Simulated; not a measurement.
# Na interstitial in TiO₂: how the atoms around it move

A Na interstitial in TiO₂, a crystal with space group I4₁/amd: charge state +1, in a supercell of 97 atoms. The atoms were relaxed with r²SCAN.

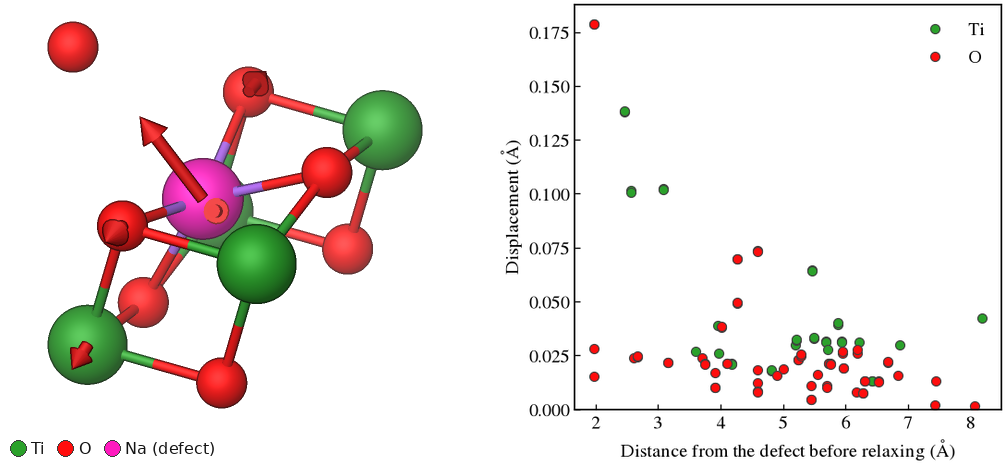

Left: the surroundings of the defect before relaxing, with arrows 3 times as long as the displacements. Right: how far each other atom moves.

The nearest neighbours of the Na atom are four O. Their distance from it grows from 1.98 to 2.12 Å on average. They don't all do so alike: afterwards they lie between 2.08 and 2.21 Å away. One O from farther out comes as near as that, 2.13 Å away. Na itself leaves the site's centre by 0.46 Å. The largest displacement of another atom is 0.18 Å; beyond 4.8 Å, half the shortest distance between a defect and its periodic image, no atom moves by more than 0.07 Å.

The run (relaxation of atoms, r2SCAN, NaTi32O64, 97 atoms, charge +1, k-mesh 1×1×1, cutoff 500 eV) took 6 min on 4 threads of Arm Neoverse V2, shared host.
